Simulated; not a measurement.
# K vacancy in K₂TiF₆: how the atoms around it move

A K vacancy in K₂TiF₆, a crystal with space group P3̄m1: charge state +1, in a supercell of 53 atoms whose total spin moment was set to 2 μB. The atoms were relaxed with PBEsol.

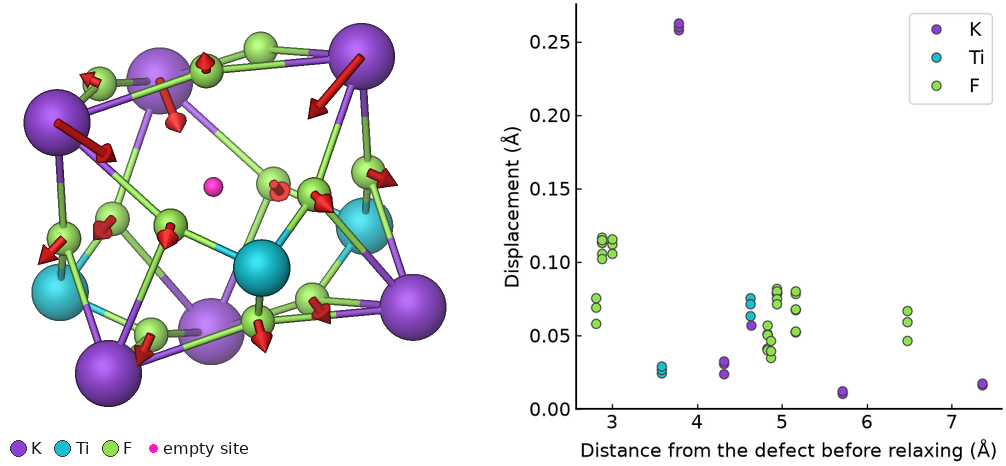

Left: the surroundings of the defect before relaxing, with arrows 6 times as long as the displacements. Right: how far each atom moves.

The nearest neighbours of the empty site are twelve F. Their distance from it grows from 2.89 to 2.98 Å on average. The largest displacement is 0.26 Å; beyond 4.6 Å, half the shortest distance between a defect and its periodic image, no atom moves by more than 0.09 Å.

Run time: 8.8 min on 4 threads of Arm Neoverse N1, shared host (relaxation of atoms, PBEsol, spin-polarised, K11Ti6F36, 53 atoms, charge +1, k-mesh 1×1×1, cutoff 420 eV).
